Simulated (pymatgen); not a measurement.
# Diffraction lines of SrRu₂As₂

SrRu₂As₂ is tetragonal, space group I4/mmm (No. 139). What is shown is a simulation from the crystal structure: X-rays of 0.5 Å, from 0° to 30°, kinematic theory, B factors of 1.3 to 1.5 Å². Lines under 0.5 % of the strongest are left out.

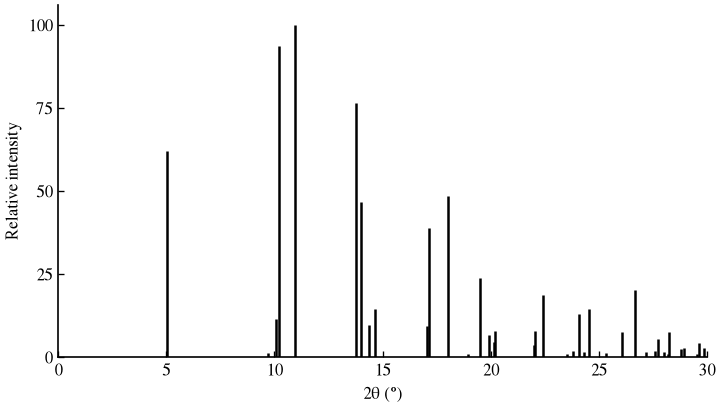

**(200) stands at 13.76° and (002) at 5.03°. What are a and c of this tetragonal cell?** (200) gives a = d√(h² + k²) = 2.087 × 2.000 = 4.17 Å; (002) gives c = 2d = 2 × 5.700 = 11.40 Å.

**What d belongs to the highest line, at 2θ = 10.95°?** d = λ / (2 sin θ) = 0.5000 / (2 × sin 5.470°) = 2.623 Å; the planes are (112).

**Where would the line at 14.01° stand with Mo Kα radiation (0.71073 Å)?** The spacing stays at 2.050 Å, so sin θ = 0.71073 / (2 × 2.050) = 0.1733 and 2θ = 20.0°.

Measured cost: 1.4 s on 1 thread of Arm Neoverse V2, shared host (pymatgen, X-ray powder pattern, SrAs2Ru2).
